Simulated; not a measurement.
# Collinear magnetic orders of AlFe3

Does AlFe3 prefer parallel or opposed moments?

Method: LDA; plane-wave spin-polarised DFT, collinear, default PAW files, self-consistent single point.

In doubt: warnings of the run leave room for a lower electronic state (steps 3, 4), so energies may not be the lowest and differences between runs may mislead.

## 1. The structure

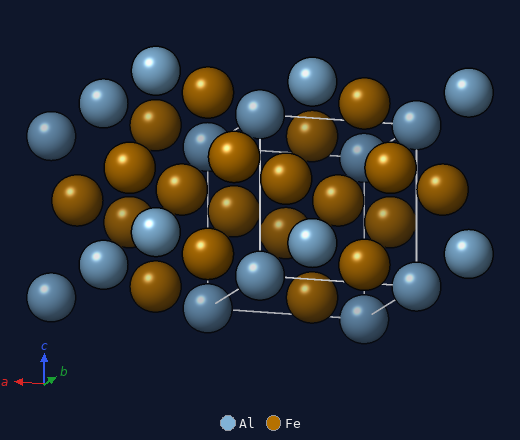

The cell as given, from a free direction (aluminium light blue, iron orange). 2×2×1 cells are drawn. Some periodic images of atoms are drawn too.

## 2. Start 1: ferro +++

The first start has every moment pointing the same way.

input.yaml

```yaml
crystal:
  lattice:
    - [3.63929111, 0.0, 0.0]
    - [0.0, 3.63929111, 0.0]
    - [0.0, 0.0, 3.63929111]
  atoms:
    - { symbol: Al, position: [0.0, 0.0, 0.0] }
    - { symbol: Fe, position: [0.0, 0.5, 0.5], spin: 2.8 }
    - { symbol: Fe, position: [0.5, 0.0, 0.5], spin: 2.8 }
    - { symbol: Fe, position: [0.5, 0.5, 0.0], spin: 2.8 }
magnetization:
  spin_polarized: true
kpoints:
  mp_grid: { grid: [12, 12, 12] }
hamiltonian:
  xc: lda
scf:
  occupations: { method: fermi_dirac, width: 0.05 }
checkpoint:
  write: ground.run
  compress: false
  write_wavefunctions: false
  write_every: 100000
```

On the command line:

```sh
$ dft run input.yaml --threads 2 --pin off --max-ram 5120MiB --backend cpu --events-out ev --progress --plain --runs-dir out
```

Numbers of over 12 decimals in the logs are rounded to 6 here.

Output:

```text
Engine: dft, aarch64-unknown-linux-gnu
Pseudopotentials: kind: paw
Pseudopotential: Al, paw, valence charge 3, recommended cutoff 420 eV (normal), Al.paw
Pseudopotential: Fe, paw, valence charge 16, recommended cutoff 420 eV (normal), Fe.paw
Functional definition: SPW92
  exchange = slater_x
  correlation = pw_c
Crystal: 4 atoms, lattice volume = 48.200 Å³
Basis set: ecut = 420 eV, 925 PW (Γ)
Bands: 36, of which v1, the nominal top of the filled ones, is band 26 counted from 1 (25 counted from 0)
Symmetry: 48 space group operations
Space group: Pm-3m (ITA 221), of the structure as read, at distance tolerance 3.6e-5 Å
Magnetic group: BNS 221.92 (UNI 1594), of the structure as read, at distance tolerance 3.6e-5 Å
k-points: 84 of 1728
Non-local potential: Al, projectors of the file, l = 0: 2, l = 1: 2, l = 2: 1
Non-local potential: Fe, projectors of the file, l = 0: 3, l = 1: 2, l = 2: 3, l = 3: 1
PAW form: soft (Blöchl's): semilocal exchange-correlation on the pseudo side does not see the compensation charge
PAW frozen core: Al, regenerated for the run's functional, and the local potential with it (the file was generated under x = pbe(κ = 0.804, μ = 0.219515), c = pbe(β = 0.066725))
PAW frozen core: Fe, regenerated for the run's functional, and the local potential with it (the file was generated under x = pbe(κ = 0.804, μ = 0.219515), c = pbe(β = 0.066725))
PAW one-centre angular grid: Al, 110 points (default); XC on 64 Gauss nodes
PAW one-centre angular grid: Fe, 590 points (default); XC on 64 Gauss nodes
Initial density: superposition of atomic densities (chi_scale 0.1, normalization cell)
Starting moments: Σ|m| = 8.4 μB on 3 of 4 sites
Initial wavefunctions: pseudopotential atomic-orbital guess
Functional: x = slater, c = lda
SCF iter   1: F=—  HF=-13773.736405 eV  |F-HF|=—  |Δ(HF+E_count)|=         —  Δρ=1.12e-1 (↑1.12e-1 ↓3.98e-2)  dr2=4.82e0  dr2_m=1.41e0  M=6.120 μB ∫|m|=6.295 μB  β_m=0.30  ethr=3.10e-3  ⟨swp⟩=5.6  Hψ=21828  notcnv=0  defer=25
Mixer restart at iter 1: flushing history
preconditioner: auto → Kerker (q_TF=auto, 2.754 Å⁻¹)  [metal: Δε(μ)=0.005 eV  Ē_g=7.184 eV  σ=0.050 eV  W_gap=0.02  n_scr=18 (ndim 8)  ℏωp=27.8 eV  f_vac=0.000  D(μ)=3.80/eV (n_scr^D=32)]
spin=Collinear: Kerker preconditioning applied to the charge; magnetization (m = ρ↑ − ρ↓) channel mixes plain (no charge-response kernel on spin).
SCF iter   2: F=—  HF=-13771.592767 eV  |F-HF|=—  |Δ(HF+E_count)|=    2.14e0  Δρ=2.38e-2 (↑2.15e-2 ↓2.38e-2)  dr2=3.86e-1  dr2_m=1.16e-1  M=6.789 μB ∫|m|=7.013 μB  β_m=0.34  ethr=3.10e-3  ⟨swp⟩=2.4  Hψ=10984  notcnv=0  defer=351
SCF iter   3: F=—  HF=-13772.194004 eV  |F-HF|=—  |Δ(HF+E_count)|=   6.01e-1  Δρ=1.46e-2 (↑9.48e-3 ↓1.46e-2)  dr2=2.25e-1  dr2_m=3.05e-2  M=6.876 μB ∫|m|=7.128 μB  β_m=0.64  ethr=7.57e-4  ⟨swp⟩=2.0  Hψ=7575  notcnv=0  defer=354
SCF iter   4: F=—  HF=-13773.145750 eV  |F-HF|=—  |Δ(HF+E_count)|=         —  Δρ=1.08e-2 (↑1.08e-2 ↓7.25e-3)  dr2=2.28e-1  dr2_m=4.33e-3  M=6.817 μB ∫|m|=7.106 μB  β_m=0.64  ethr=4.42e-4  ⟨swp⟩=3.0  Hψ=10928  notcnv=0  defer=351
Mixer restart at iter 4: flushing history
SCF iter   5: F=—  HF=-13773.267747 eV  |F-HF|=—  |Δ(HF+E_count)|=   1.22e-1  Δρ=4.88e-3 (↑4.88e-3 ↓4.41e-3)  dr2=6.08e-2  dr2_m=1.54e-3  M=6.758 μB ∫|m|=7.051 μB  β_m=0.70  ethr=4.42e-4  ⟨swp⟩=2.6  Hψ=10457  notcnv=0  defer=374
SCF iter   6: F=—  HF=-13773.265981 eV  |F-HF|=—  |Δ(HF+E_count)|=   1.77e-3  Δρ=5.41e-3 (↑5.41e-3 ↓3.54e-3)  dr2=5.58e-2  dr2_m=5.84e-4  M=6.772 μB ∫|m|=7.075 μB  β_m=0.69  ethr=1.19e-4  ⟨swp⟩=2.2  Hψ=9656  notcnv=0  defer=374
SCF iter   7: F=—  HF=-13773.246959 eV  |F-HF|=—  |Δ(HF+E_count)|=   1.90e-2  Δρ=3.92e-3 (↑3.92e-3 ↓1.82e-3)  dr2=1.03e-2  dr2_m=5.15e-4  M=6.726 μB ∫|m|=7.029 μB  β_m=0.85  ethr=1.09e-4  ⟨swp⟩=2.5  Hψ=9888  notcnv=0  defer=374
SCF iter   8: F=—  HF=-13773.254425 eV  |F-HF|=—  |Δ(HF+E_count)|=   7.47e-3  Δρ=2.26e-3 (↑2.26e-3 ↓1.35e-3)  dr2=4.37e-3  dr2_m=9.35e-5  M=6.736 μB ∫|m|=7.039 μB  β_m=0.92  ethr=2.01e-5  ⟨swp⟩=2.1  Hψ=8673  notcnv=0  defer=375
SCF iter   9: F=—  HF=-13773.254702 eV  |F-HF|=—  |Δ(HF+E_count)|=   2.77e-4  Δρ=3.93e-4 (↑3.93e-4 ↓2.58e-4)  dr2=1.70e-4  dr2_m=2.78e-6  M=6.746 μB ∫|m|=7.049 μB  β_m=0.96  ethr=8.58e-6  ⟨swp⟩=2.0  Hψ=8827  notcnv=0  defer=375
SCF iter  10: F=—  HF=-13773.254732 eV  |F-HF|=—  |Δ(HF+E_count)|=   2.99e-5  Δρ=1.15e-4 (↑1.15e-4 ↓7.79e-5)  dr2=1.59e-5  dr2_m=1.93e-7  M=6.747 μB ∫|m|=7.051 μB  β_m=0.98  ethr=3.34e-7  ⟨swp⟩=2.0  Hψ=7681  notcnv=0  defer=375
SCF iter  11: F=—  HF=-13773.254732 eV  |F-HF|=—  |Δ(HF+E_count)|=   7.69e-8  Δρ=6.51e-6 (↑5.52e-6 ↓6.51e-6)  dr2=5.41e-8  dr2_m=1.29e-9  M=6.748 μB ∫|m|=7.052 μB  β_m=0.99  ethr=3.11e-8  ⟨swp⟩=2.0  Hψ=8117  notcnv=0  defer=375
SCF iter  12: F=-13773.254732 eV  HF=-13773.254732 eV  |F-HF|=4.10e-8  |Δ(HF+E_count)|=   5.55e-8  Δρ=5.98e-6 (↑5.98e-6 ↓5.14e-6)  dr2=4.82e-8  dr2_m=1.35e-10  M=6.748 μB ∫|m|=7.052 μB  ethr=1.06e-10  ⟨swp⟩=1.1  Hψ=17118  notcnv=0
SCF 1 converged in 12 iterations: F = -13773.254732 eV  dr2 = 4.82e-8
  greatest PAW one-centre occupation: 1.003 electrons in one spin orbital (limit 2), on the Fe atom at site 3 (counted from 0), in its partial waves of l = 1
SCF converged after 12 iterations
Magnetization: 6.7479 μB (28.8739 up, 22.1261 down)
Absolute magnetization: 7.0520 μB (∫|ρ↑−ρ↓|, with the PAW one-centre terms)
Spin contamination: 0.1004 ħ² per cell (⟨S²⟩ above its minimum at these occupations)
Per-site moments (μB) at R_I (Å): [(-0.079669, 1.061514), (2.270672, 1.061514), (2.270672, 1.061514), (2.270672, 1.061514)]
Free energy (F): -13773.254732 eV
Harris-Foulkes:  -13773.254732 eV  (|F-HF|=4.10e-8)
Internal energy: -13773.235017 eV  (E = F + TS)
E sigma→0 (E₀):  -13773.244875 eV
Entropy (-TS):   -0.019715 eV (-4.929 meV/atom)
Fermi energy:    15.464184 eV
--- Per-component energies (eV) ---
  E_band       = -742.688493
  E_kinetic    = 1078.446468
  E_local      = -7518.594177  (includes V_loc(G=0)·N_el)
  E_nonlocal   = 679.971625
  E_hartree    = 3202.101351
  E_xc         = -391.434519
  E_vxc        = -484.943938  (∫ρ·V_xc dr)
  E_paw        = -4361.494351  (= ΣΔE_a)
  E_vpaw       = -901.748811  (= ΣTr[D̂ρ^β])
  E_aug_tail   = 0.002375  (compensation charges beyond the density's cutoff)
  E_ewald      = -6463.494112
  E_core_change = 1.260324  (= ΣΔE_core)
  E_smearing   = -0.019715  (= −TS)
  E_closure    = -0.000000  (closes the sum)
  Σ components = -13773.254732   (vs F -13773.254732, Δ=0.00e0)
```

Wall time 9.6 s (2 threads of Arm Neoverse V2, shared host); peak memory 0.5 GiB.

In the SCF lines HF is the Harris–Foulkes energy and dr2 the Hartree energy of the density residual, in eV; the loop may stop once dr2 is under the threshold and the program's other checks hold. Hψ counts applications of the Hamiltonian.

Site moment by atom:

| atom | site moment (μB) |
| --- | --- |
| Al1 | -0.08 |
| Fe2 | 2.27 |
| Fe3 | 2.27 |
| Fe4 | 2.27 |

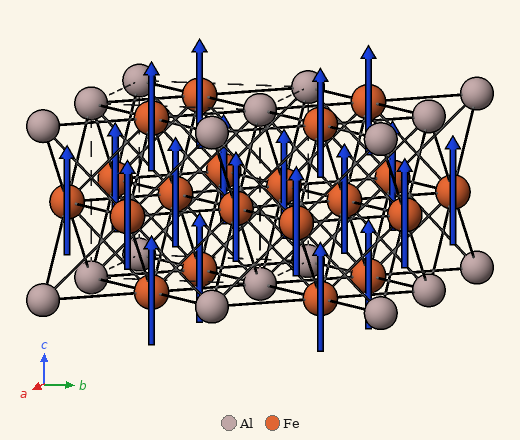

Site moment as arrows, the longest 2.27 μB. Up and down stand for the sign. Arrows give size and sign along the axis of quantisation, drawn up and down the page. 2×2×1 cells are drawn. Some periodic images of atoms are drawn too.

The run ends ferromagnetic, with moments up to 2.27 μB.

## 3. Run 2 (ferri ++−)

Now an order with opposed moments, at the same cutoff and smearing.

input.yaml: that of step 2 with these lines changed.

```diff
@@ -9,3 +9,3 @@
     - { symbol: Fe, position: [0.5, 0.0, 0.5], spin: 2.8 }
-    - { symbol: Fe, position: [0.5, 0.5, 0.0], spin: 2.8 }
+    - { symbol: Fe, position: [0.5, 0.5, 0.0], spin: -2.8 }
 magnetization:
```

Output:

```text
[...]
Crystal: 4 atoms, lattice volume = 48.200 Å³
Basis set: ecut = 420 eV, 925 PW (Γ)
Bands: 36, of which v1, the nominal top of the filled ones, is band 26 counted from 1 (25 counted from 0)
Symmetry: 16 space group operations
[...]
k-points: 196 of 1728
[...]
Starting moments: Σ|m| = 8.4 μB on 3 of 4 sites
[...]
SCF iter   1: F=—  HF=-13773.632869 eV  |F-HF|=—  |Δ(HF+E_count)|=         —  Δρ=1.19e-1 (↑1.19e-1 ↓8.70e-2)  dr2=5.20e0  dr2_m=3.00e0  M=1.744 μB ∫|m|=5.597 μB  β_m=0.30  ethr=3.10e-3  ⟨swp⟩=5.3  Hψ=51051  notcnv=0  defer=136
[...]
SCF iter  14: F=-13772.674680 eV  HF=-13772.674680 eV  |F-HF|=4.22e-8  |Δ(HF+E_count)|=  9.02e-10  Δρ=5.24e-6 (↑5.24e-6 ↓4.17e-6)  dr2=4.28e-8  dr2_m=5.56e-10  M=1.782 μB ∫|m|=5.364 μB  ethr=4.20e-11  ⟨swp⟩=1.1  Hψ=34552  notcnv=0
SCF 1 converged in 14 iterations: F = -13772.674680 eV  dr2 = 4.28e-8
[...]
Starting moments: Σ|m| = 8.4 μB on 3 of 4 sites; this step starts from the density that it was given
[...]
iter 1 solved again at ethr=8.42e-11 eV; its pass at ethr=1.96e-6 eV (dr2=4.29e-8 eV) is discarded
[...]
SCF iter   4: F=—  HF=-13773.254737 eV  |F-HF|=—  |Δ(HF+E_count)|=   3.21e-3  Δρ=3.13e-4 (↑1.13e-4 ↓3.13e-4)  dr2=9.44e-5  dr2_m=6.23e-6  M=6.748 μB ∫|m|=7.052 μB  ethr=1.96e-6  ⟨swp⟩=1.0  Hψ=36015  notcnv=0
this SCF's setup event announced max_iter 4: a cap that the engine derives, which gives way to 186 iterations because this look along open shells stands lower than the state that it set out from. From here on the SCF can send more iterations than it announced.
SCF iter   5: F=—  HF=-13773.254732 eV  |F-HF|=—  |Δ(HF+E_count)|=   4.89e-6  Δρ=1.61e-5 (↑1.61e-5 ↓1.02e-5)  dr2=1.32e-7  dr2_m=2.16e-8  M=6.748 μB ∫|m|=7.052 μB  ethr=2.31e-7  ⟨swp⟩=1.0  Hψ=29979  notcnv=0
[...]
SCF iter   7: F=-13773.254732 eV  HF=-13773.254732 eV  |F-HF|=3.36e-9  |Δ(HF+E_count)|=  2.18e-11  Δρ=2.12e-6 (↑2.12e-6 ↓1.25e-6)  dr2=2.43e-9  dr2_m=2.08e-10  M=6.748 μB ∫|m|=7.052 μB  ethr=4.85e-12  ⟨swp⟩=1.2  Hψ=44895  notcnv=0
SCF 2 converged in 7 iterations: F = -13773.254732 eV  dr2 = 2.43e-9
[...]
WARN: an SCF from ferromagnetic starting moments (0.00, 2.80, 2.80, 2.80 Bohr magnetons, atom by atom) was not made, by what the run has read of turns of its moments that order reads lower: the deck asks for what bars it, or types moments that do (magnetization.spin_polarized, in the input reference, names some of the keys), or the run goes by scf.lower_state_search: light, the default, which as a rule tries one only behind a close that has lost an order of both signs, or on which an open d or half-filled 4f shell of a PAW file has lost a moment that was set nearer to Hund's than to what is left; [rest of the remark cut]
SCF converged after 14 iterations
Magnetization: 1.7817 μB (26.3909 up, 24.6091 down)
Absolute magnetization: 5.3649 μB (∫|ρ↑−ρ↓|, with the PAW one-centre terms)
[...]
Per-site moments (μB) at R_I (Å): [(-0.015055, 1.061514), (1.732985, 1.061514), (1.732985, 1.061514), (-1.683518, 1.061514)]
Free energy (F): -13772.674680 eV
[...]
Internal energy: -13772.628170 eV  (E = F + TS)
E sigma→0 (E₀):  -13772.651425 eV
Entropy (-TS):   -0.046510 eV (-11.627 meV/atom)
Fermi energy:    15.445718 eV
[...]
```

Run time: 2.3 min. Hardware: 2 threads; peak memory 2 GiB; 4.6 min of CPU time.

Site moment by atom:

| atom | site moment (μB) |
| --- | --- |
| Al1 | -0.02 |
| Fe2 | 1.73 |
| Fe3 | 1.73 |
| Fe4 | -1.68 |

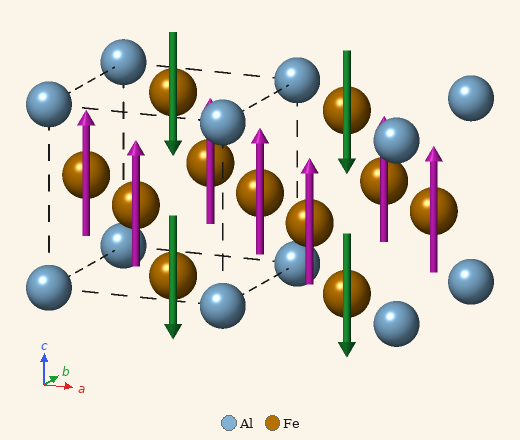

Site moment as arrows, the longest 1.73 μB. Up and down stand for the sign. Arrows give size and sign along the axis of quantisation, drawn up and down the page. The two directions have two colours. 2×1×1 cells are drawn. Some periodic images of atoms are drawn too.

The run ends ferrimagnetic, with moments up to 1.73 μB, 145 meV an atom above the first run in free energy.

## 4. Run 3 (antiferro q=(0,1/2,1/2) +−+−+−)

Wavevectors q are in fractions of the reciprocal vectors of the first cell as typed.

This order needs a doubled cell of 8 atoms.

input.yaml, the sections that differ from step 3:

```yaml
crystal:
  lattice:
    - [3.63929111, 0.0, 0.0]
    - [0.0, 7.27858222, 0.0]
    - [0.0, 3.63929111, 3.63929111]
  atoms:
    - { symbol: Al, position: [0.0, 0.0, 0.0] }
    - { symbol: Al, position: [0.0, 0.5, 0.0] }
    - { symbol: Fe, position: [0.0, 0.0, 0.5], spin: 2.8 }
    - { symbol: Fe, position: [0.0, 0.5, 0.5], spin: -2.8 }
    - { symbol: Fe, position: [0.5, 0.75, 0.5], spin: 2.8 }
    - { symbol: Fe, position: [0.5, 0.25, 0.5], spin: -2.8 }
    - { symbol: Fe, position: [0.5, 0.25, 0.0], spin: 2.8 }
    - { symbol: Fe, position: [0.5, 0.75, 0.0], spin: -2.8 }
kpoints:
  mp_grid: { grid: [12, 6, 12] }
# magnetization, hamiltonian, scf, checkpoint: as in step 3
```

Output:

```text
[...]
Crystal: 8 atoms, lattice volume = 96.401 Å³
Basis set: ecut = 420 eV, 1877 PW (Γ)
Bands: 72, of which v1, the nominal top of the filled ones, is band 51 counted from 1 (50 counted from 0)
Symmetry: 4 space group operations
[...]
k-points: 175 of 864 (time reversal used)
[...]
Starting moments: Σ|m| = 16.8 μB on 6 of 8 sites
[...]
Per-site moments (μB) at R_I (Å): [(0.00399555, 1.061514), (-0.00399555, 1.061514), (1.961595, 1.061514), (-1.961595, 1.061514), (1.791256, 1.061514), (-1.791256, 1.061514), (1.791256, 1.061514), (-1.791256, 1.061514)]
Free energy (F): -27545.626915 eV
[...]
Internal energy: -27545.535445 eV  (E = F + TS)
E sigma→0 (E₀):  -27545.581180 eV
Entropy (-TS):   -0.091470 eV (-11.434 meV/atom)
Fermi energy:    15.422364 eV
[...]
[key lines of the parts left out:]
SCF converged after 15 iterations
Magnetization: 0.0000 μB (51.0000 up, 51.0000 down)
```

Elapsed: 1.7 min, on 2 threads; peak memory 1.5 GiB; 3.5 min of CPU time.

Site moment by atom:

| atom | site moment (μB) |
| --- | --- |
| Al1 | 0.00 |
| Al2 | 0.00 |
| Fe3 | 1.96 |
| Fe4 | -1.96 |
| Fe5 | 1.79 |
| Fe6 | -1.79 |
| Fe7 | 1.79 |
| Fe8 | -1.79 |

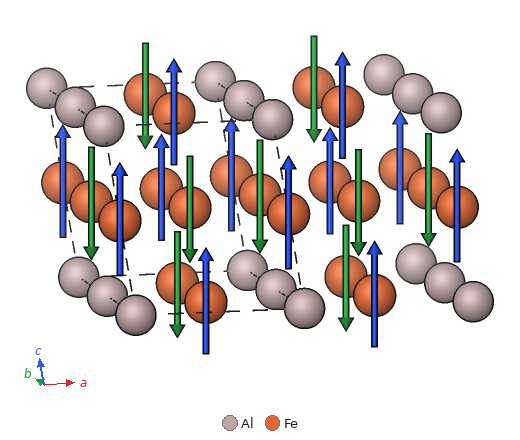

Site moment as arrows, the longest 1.96 μB. Up and down stand for the sign. Arrows give size and sign along the axis of quantisation, drawn up and down the page. The two directions have two colours. 2×1×1 cells are drawn. Some periodic images of atoms are drawn too.

The run ends antiferromagnetic, with moments up to 1.96 μB, 110 meV an atom above the first run in free energy.

[end of part 1 of 2]

[Logs and program files are shortened in this print: banners, set-up blocks, solver, clock and traceback lines can be left out without a mark of their own.]

[Logs are printed without paths, hosts, clocks, repeated set-up lines and the standing remarks that a program may print on its own settings, such as how far it seeks lower states.]

[Hosts, paths, dates, database ids (printed as entryN), source tags and the programs' standing remarks are cut or masked in the printed files.]

[Where a cell is said to come from a database of computed structures, the database is the Materials Project.]
